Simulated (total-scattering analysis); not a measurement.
# Glassy 90GeO₂–10Li₂O (mol %): G(r) peak by peak

Glassy 90GeO₂–10Li₂O (mol %) at 300 K, in a periodic box of 600 atoms; classical molecular dynamics, Morse and Coulomb pair potential with partial charges (Pedone, Malavasi, Menziani, Cormack and Segre, J. Phys. Chem. B 110, 11780 (2006)). The density is 3.54 g/cm³. All curves are averages over 8.4 ps. How it was made: 600 atoms placed at random at 3.57 g/cm³, melted at 4000 K for 8 ps, cooled at 100 K/ps. So fast a quench leaves no time for crystals.

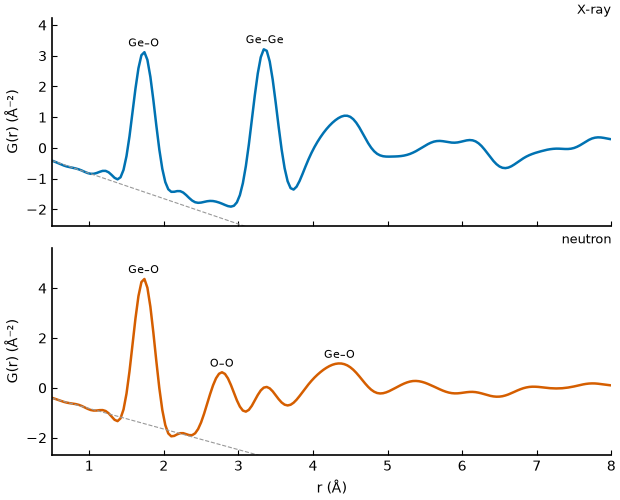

In the X-ray curve the peak at 1.73 Å comes mainly from Ge–O pairs and that at 3.35 Å from Ge–Ge pairs. In the neutron curve the peak at 1.73 Å comes mainly from Ge–O pairs, that at 2.78 Å from O–O pairs and that at 4.36 Å from Ge–O pairs. X-rays bring out Ge–Ge (42 % of their weight at Q = 0, 17 % for neutrons), neutrons O–O (37 % against 12 %). At small r no two atoms meet, and G(r) follows −4πρ₀r (dashed) with ρ₀ = 0.0658 atoms per Å³. Measured curves are checked by that slope. The curves include the broadening of a measurement up to Q = 18 Å⁻¹ with a Lorch window.

Unless a measurement is named, the values are calculated.

Run time: 85 s on 1 thread of Arm Neoverse V1, shared host (LAMMPS, dynamics of 30129 steps in all, Li2Ge9O19, 600 atoms).
